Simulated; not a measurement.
# GeSe2 (model structure): second-harmonic generation and kin

How strongly does GeSe2 (model structure) double the frequency of light? The cell was made here by substitution or stacking, whether or not such a phase is known.

Program: an electronic-structure code. Level of theory: DFT, PBE, plane-wave PAW, default files, scalar-relativistic, independent-particle optical response without local fields. Results are calculated unless marked as measured.

## (1) Starting point

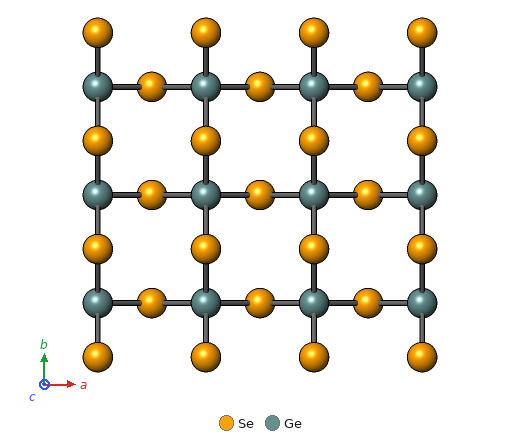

Start, viewed from above; selenium orange, germanium teal. 3×3×1 cells are drawn. Some periodic images of atoms are drawn too.

The cell holds 3 atoms: 2 Se and 1 Ge. Cell: a = 3.773 Å, b = 3.773 Å, c = 29.880 Å, α = 90.0°, β = 90.0°, γ = 90.0°. All S replaced by Se in a single layer of GeS2. Vacuum lies along c. The height across the vacuum is the one that the program set for its solve, not the one typed.

## (2) Relaxation

The structure was built or cut out here, so it is relaxed before any spectrum is computed.

This step: DFT, PBE, plane-wave PAW, default files, scalar-relativistic, relaxation.

The input, input.yaml:

```yaml
crystal:
  lattice:
    - [3.77267815, 0.0, 0.0]
    - [0.0, 3.77267815, 0.0]
    - [0.0, 0.0, 18.80997154]
  atoms:
    - { symbol: Se, position: [0.0, 0.0, 0.58080497] }
    - { symbol: Se, position: [0.5, 0.5, 0.41919503] }
    - { symbol: Ge, position: [0.0, 0.5, 0.5] }
  periodic: [true, true, false]
kpoints:
  mp_grid: { grid: [7, 7, 1] }
scf:
  occupations: { method: fermi_dirac, width: 0.05 }
hamiltonian:
  xc: pbe
  pseudopotentials: { kind: paw }
output:
  forces: true
  stress: true
relax:
  f_tol: 0.02
  max_steps: 50
  cell: {}
```

Command:

```sh
$ dft run input.yaml --threads 4 --pin off --max-ram 8192MiB --backend cpu --events-out ev --progress --plain --runs-dir out
```

Numbers of over 12 decimals in the logs are rounded to 6 here.

The program printed:

```text
[...]
--- Relaxed structure (4 steps of the walk, 3 accepted, 1 SCFs on fresh bases) ---
  F+E_penalty+E_count = -15233.75769518 eV   max|allowed force component| = 1.216e-2 eV/Å   (the final SCF, on the basis selected at the relaxed cell)
  cell:  # Å, volume = 412.6551 Å³
    - [3.716251, 0, 0]
    - [0, 3.716251, 0.0]
    - [0, 0.0, 29.879757]
  atoms:
    - { symbol: Se, position: [0, 0, 0.366066] }
    - { symbol: Se, position: [0.5, 0.5, 0.263456] }
    - { symbol: Ge, position: [0, 0.5, 0.314761] }
[key lines of the parts left out:]
SCF converged after 6 iterations
Free energy (F): -15233.757695 eV
Fermi energy:    -4.628635 eV
P = ½ c Tr σ = -0.0248 N/m
```

Elapsed: 4.3 s, on 4 threads of AMD EPYC 9R45, shared host; peak memory 0.75 GiB.

With the open boundary the program solves in a cell lengthened to 29.9 Å along the normal; volumes below are of that cell.

Step by step:

| step | energy less that of the first step (eV) | largest force component (eV/Å) | volume (Å³) |
| --- | --- | --- | --- |
| 1 | 0.0000 | 0.0166 | 425.28 |
| 2 | -0.0098 | 0.1029 | 416.32 |
| 3 | 0.0321 | 0.7045 | 404.41 |
| 4 | -0.0118 | 0.0122 | 412.66 |
| 5* | -0.0116 | 0.0122 | 412.66 |

Relaxation steps marked * repeat the geometry before them on a plane-wave basis chosen anew for their cell, so energy and pressure can jump there. Relaxation step 3 was tried and not accepted.

Forces are held to the 8 operations that the run works with; a distortion that breaks them can't arise in this run.

| cell as run | before | after | change |
| --- | --- | --- | --- |
| a (Å) | 3.773 | 3.716 | -1.5 % |
| b (Å) | 3.773 | 3.716 | -1.5 % |

The atoms that moved most (Å, along periodic axes as changes of fractional coordinates times the final cell, across vacuum about the mean position):

| atom | dx | dy | dz | length |
| --- | --- | --- | --- | --- |
| Se2 | 0.000 | 0.000 | -0.013 | 0.013 |
| Se1 | 0.000 | 0.000 | 0.013 | 0.013 |

The relaxed structure:

```cif
data_structure
_symmetry_space_group_name_H-M 'P 1'
_symmetry_Int_Tables_number 1
_cell_length_a 3.7163
_cell_length_b 3.7163
_cell_length_c 29.8798
_cell_angle_alpha 90.000
_cell_angle_beta 90.000
_cell_angle_gamma 90.000
_cell_volume 412.66
loop_
_atom_site_label
_atom_site_type_symbol
_atom_site_fract_x
_atom_site_fract_y
_atom_site_fract_z
_atom_site_occupancy
Se1 Se 0.00000 0.00000 0.36607 1
Se2 Se 0.50000 0.50000 0.26346 1
Ge3 Ge 0.00000 0.50000 0.31476 1
```

The relaxation ends with a largest force component of 0.012 eV/Å.

## (3) Ground state and bands

First the ground state: is it a metal or has it a gap?

This step: DFT, PBE, plane-wave PAW, default files, scalar-relativistic, ground state.

The input, input.yaml:

```yaml
crystal:
  lattice:
    - [3.7162513951, 0.0, 0.0]
    - [0.0, 3.7162513951, 0.0]
    - [0.0, 0.0, 18.07]
  atoms:
    - { symbol: Se, position: [0.0, 0.0, 0.5848356425] }
    - { symbol: Se, position: [0.5, 0.5, 0.4151643575] }
    - { symbol: Ge, position: [0.0, 0.5, 0.5] }
kpoints:
  mp_grid: { grid: [7, 7, 1] }
  band_path:
    path: [[0.5, 0.5, 0.0], [0.0, 0.0, 0.0], [0.0, 0.5, 0.0], [0.5, 0.5, 0.0]]
    npoints: 20
scf:
  occupations: { method: fermi_dirac, width: 0.05 }
  n_extra_bands: 7
hamiltonian:
  xc: pbe
  pseudopotentials: { kind: paw }
output:
  forces: true
  stress: true
  populations: true
  write_bands: true
  write_density: true
  write_potential: true
  elf: true
  volumetric_format: npy
```

The program printed:

```text
[...]
Crystal: 3 atoms, lattice volume = 249.556 Å³
Basis set: ecut = 420 eV, 4877 PW (Γ), exchange–correlation on 50×50×250 points (8 copies of the dense FFT grid, shifted against one another)
Bands: 30, of which v1, the nominal top of the filled ones, is band 23 counted from 1 (22 counted from 0)
[...]
k-points: 10 of 49
[...]
SCF 1 converged in 7 iterations: F = -15233.757697 eV  dr2 = 6.77e-9
[...]
SCF converged after 7 iterations
Free energy (F): -15233.757697 eV
[...]
Fermi energy:    -0.875921 eV
[...]
```

Run time: 1.9 s. Hardware: 4 threads; peak memory 0.71 GiB.

Read-outs, printed or worked out from the files:

| Item | Value |
| --- | --- |
| free energy | -15233.7577 eV |
| Fermi energy | -0.8759 eV |
| gap by band count | 0.5876 eV |
| electrons | 46 |
| symmetry operations | 8 |
| gap on the path | 0.5633 eV |
| least direct gap on the path | 0.8148 eV |

There is a gap, 0.56 eV on the path. The cell is left with forces up to 0.01 eV/Å after its relaxation.

## (4) Spectrum

The spectrum is a sum over vertical transitions between filled and empty bands at the fixed density, so many empty bands are needed.

This step: DFT, PBE, plane-wave PAW, default files, scalar-relativistic, independent-particle optical response without local fields.

input.yaml, the sections that differ from step 3:

```yaml
kpoints:
  mp_grid: { grid: [7, 7, 1] }
scf:
  occupations: { method: fixed }
output:
  optics:
    e_range: [0, 12]
    de: 0.05
    sigma: 0.1
    nscf_kmesh: { grid: [14, 14, 1] }
    bands: { spectra_wanted_up_to: 12 }
# crystal, hamiltonian: as in step 3
```

The program printed:

```text
[...]
Crystal: 3 atoms, lattice volume = 249.556 Å³
Basis set: ecut = 420 eV, 4877 PW (Γ)
Bands: 28, of which v1, the nominal top of the filled ones, is band 23 counted from 1 (22 counted from 0)
Symmetry: 8 space group operations
[...]
k-points: 10 of 49
[...]
SCF iter   1: F=—  HF=-15233.758399 eV  |F-HF|=—  |Δ(HF+E_count)|=         —  Δρ=9.43e-4  dr2=5.08e-3  ethr=1.77e-3  ⟨swp⟩=5.2  Hψ=1039  notcnv=0  defer=28
[...]
SCF iter  10: F=-15233.757663 eV  HF=-15233.757663 eV  |F-HF|=5.46e-12  |Δ(HF+E_count)|=  1.46e-11  Δρ=1.91e-8  dr2=1.13e-12  ethr=1.00e-12  ⟨swp⟩=10.3  Hψ=1092  notcnv=0
SCF 1 converged in 10 iterations: F = -15233.757663 eV  dr2 = 1.13e-12
[...]
NSCF: frozen V_eff on 36 k-points
[...]
output.optics: what the bands over the 60 summed would add to eps1, eps2 and the energy-loss function is held between a lower and an upper bound (8 Lanczos steps). eps1, eps2 and their loss function (loss_summed_bands) are given on every row as the summed bands alone make them. Along an axis, on a row where the two bounds hold the loss function to about 1 % of the greater of itself and 0.5 % of |1/eps|, its cell (loss_completed) is given, with the completed eps1 and eps2 that it is formed of (a cell that is left empty reads nan in the table and null in the record). The two bounds hold it so along every axis on all 241 rows up to 12.000 eV. [rest of the remark cut]
SCF converged after 10 iterations
Free energy (F): -15233.757663 eV
[...]
Internal energy: -15233.757663 eV  (E = F + TS)
E sigma→0 (E₀):  -15233.757663 eV
Fermi energy:    -1.204513 eV
[...]
--- Band table (eV; the first three rows and the last of 10) ---
  k-point 0: bands = [... 19 lower, -4.1511, -3.4199, -1.5991, -1.5991, -0.6170, 0.2556, 3.1512, 3.4662, ... 1 higher]
  k-point 1: bands = [... 19 lower, -4.0699, -3.4842, -2.1605, -1.5293, -0.3196, 1.2841, 2.8573, 3.4963, ... 1 higher]
  k-point 2: bands = [... 19 lower, -3.9780, -3.8751, -2.7801, -1.3590, -0.2827, 2.1793, 3.0607, 3.3059, ... 1 higher]
  k-point 9: bands = [... 19 lower, -4.6160, -4.4461, -3.7432, -2.8574, -0.0510, 1.7489, 1.7824, 4.9023, ... 1 higher]
```

Run time: 11 s. Hardware: 4 threads; peak memory 1.3 GiB.

The column dr2 measures how far the density is from self-consistency, as an energy; F and HF (Harris–Foulkes) agree once it is small.

Numbers from this step:

* static polarisability along x: 3.497 Å
* onset (0.5 % absorbance, or the direct gap if higher): 0.9902 eV
* strongest absorbance peak: 4.579 eV
* peak absorbance: 20.26 %
* least direct gap on the mesh: 0.8147 eV
* bands summed: 60
* spectra valid up to: 17.11 eV
* program's estimate of the k-sum error in Im epsilon: 0.17 %
* electrons in the f-sum: 15.88

The absorbance of the free sheet, E ∥ x or y has structure finer than the step of the table below, so its rows give means over 1 eV, whole bins alone (the curve runs from 0 to 12 eV). Peaks (eV: height): 3.6: 18.7, 4.6: 20.1, 5.5: 10.8, 6.3: 15.0, 7.2: 16.8, 9.1: 10.8, 10.9: 8.04.

The absorbance of the free sheet, E ∥ x or y by photon energy; means over each step:

| photon energy (eV) | absorbance of the free sheet, E ∥ x or y (%) |
| --- | --- |
| 1 | 0.525 |
| 2 | 0.179 |
| 3 | 2.76 |
| 4 | 14.3 |
| 5 | 10.4 |
| 6 | 9.43 |
| 7 | 12.2 |
| 8 | 11.9 |
| 9 | 8.88 |
| 10 | 6.18 |
| 11 | 6.36 |

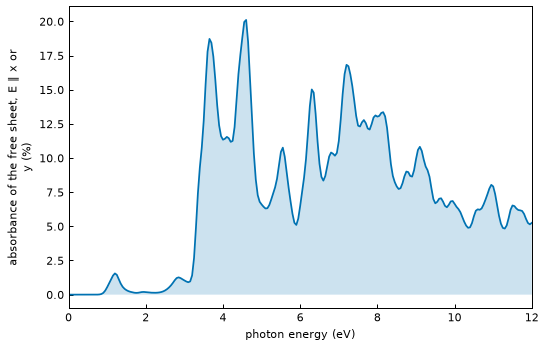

Absorbance of the free sheet, E ∥ x or y, plotted against photon energy.

## (5) Second-order susceptibility

Perturbation theory gives the static χ(2) as a third derivative of the energy, with local fields and without empty bands; it vanishes with a centre of inversion.

This step: DFT, PBE, plane-wave PAW, default files, scalar-relativistic, static second-order response by perturbation theory.

input.yaml, the sections that differ from step 4:

```yaml
crystal:
  lattice:
    - [3.7162513951, 0.0, 0.0]
    - [0.0, 3.7162513951, 0.0]
    - [0.0, 0.0, 18.07]
  atoms:
    - { symbol: Se, position: [0.0, 0.0, 0.5848356425] }
    - { symbol: Se, position: [0.5, 0.5, 0.4151643575] }
    - { symbol: Ge, position: [0.0, 0.5, 0.5] }
  periodic: [true, true, false]
dielectric:
  raman: true
# kpoints, scf, hamiltonian: as in step 4
# output: removed
```

The program printed:

```text
[...]
Crystal: 3 atoms, lattice volume = 413.376 Å³
Basis set: ecut = 420 eV, 8077 PW (Γ), exchange–correlation on 50×50×432 points (8 copies of the dense FFT grid, shifted against one another)
Bands: 28, of which v1, the nominal top of the filled ones, is band 23 counted from 1 (22 counted from 0)
[...]
k-points: 25 of 49 (irreducible under 1 space group operation, time reversal used)
[...]
SCF 1 converged in 9 iterations: F = -15233.757674 eV  dr2 = 6.27e-12
[...]
DFPT response loops at Γ: preconditioner auto → none (the input reference at scf.mixing.eps_inf says where Resta's filter doesn't serve); β = 0.50; Broyden in place of MSR1
[...]
Bands: 24, of which v1, the nominal top of the filled ones, is band 23 counted from 1 (22 counted from 0)
k-points: 64 of 512 (irreducible under 4 space group operations, time reversal used)
[...]
SCF 1 converged in 7 iterations: F = -15233.751441 eV  dr2 = 3.67e-12
[...]
SCF converged after 9 iterations
Free energy (F): -15233.757674 eV
[...]
Fermi energy:    -4.957163 eV
[...]
ε∞ (high-frequency dielectric tensor):
[...]
α∞ (the layer's polarisability for a field applied outside it; Å, Gaussian; ε∞ is over the cell's 29.932 Å):
[...]
solved inside a basis spanned on kpoints, on 16×16×2 k-points: ε∞ is read to err by 5.1e-3, Z* by 1.9e-2 e (field_mesh: kpoints solves on kpoints); Z* is corrected for what the basis lacks
[...]
```

Wall time 3.4 min (4 threads); peak memory 2.5 GiB; 12 min of CPU time.

Numbers from this step:

- largest chi(2) component at low energy: 3.624 nm pm/V

Static second-order susceptibility; symmetry ties some of these components together, cell value times cell height. Chi2, by row:

| component | χ(2) (nm·pm/V) |
| --- | --- |
| xxz | 3.62 |
| yyz | -3.62 |

## (6) What came out

| Item | Value |
| --- | --- |
| gap on the path | 0.563 eV |
| least direct gap on the path | 0.815 eV |
| static polarisability along x | 3.50 Å |
| onset (0.5 % absorbance, or the direct gap if higher) | 0.990 eV |
| strongest absorbance peak | 4.58 eV |
| peak absorbance | 20.3 % |
| largest chi(2) component at low energy (second-order susceptibility) | 3.62 nm pm/V |

**Reading.** The largest component at low energy is 3.62 nm pm/V. In the base spectrum excitons and phonon-assisted transitions are missing, and so are local fields; PBE gaps are as a rule too small, which pulls the onset down and the polarisability up. In the base run ε includes the program's bounded estimate of what the bands above those summed add. In the base run the cell is 18.1 Å high, and the in-plane polarisability is (ε − 1) times that height over 4π; a run in another cell uses its own height.

[Logs are printed without paths, hosts, clocks, repeated set-up lines and the standing remarks that a program may print on its own settings, such as how far it seeks lower states.]

[Hosts, paths, dates, database ids (printed as entryN), source tags and the programs' standing remarks are cut or masked in the printed files.]
